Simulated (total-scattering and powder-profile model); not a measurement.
# Thermal motion in the pair distribution function of EuBO₃

EuBO₃ in the orthorhombic space group Ama2, a = 8.970 Å, b = 6.947 Å and c = 4.134 Å (computed by DFT). G(r) was computed for neutrons from the same positions with three strengths of thermal motion, and cut at Q = 40 Å⁻¹.

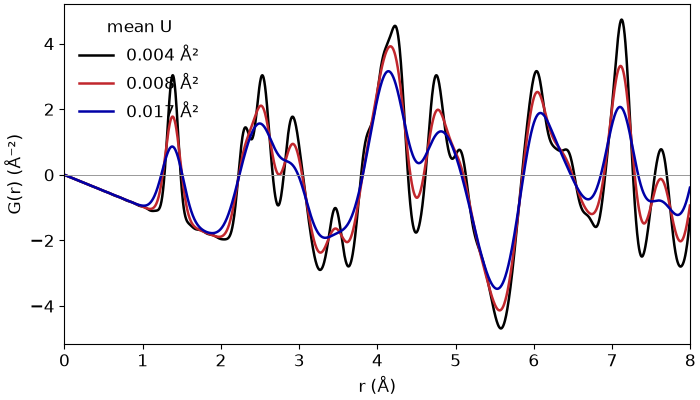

The highest peak shown, at 7.12 Å, sinks from 4.7 to 2.1 Å⁻² as the mean square displacement of the atoms (along one direction) goes from 0.004 to 0.017 Å². A pair's distance spreads by the displacements of both atoms, so its peak has the variance Uᵢ + Uⱼ; the number of pairs, and with it the area, stays. The model lets near neighbours move partly together, which keeps the first peaks sharper than the far ones. The structure is taken as given: this run doesn't tell whether it is the form that the compound takes at room conditions.
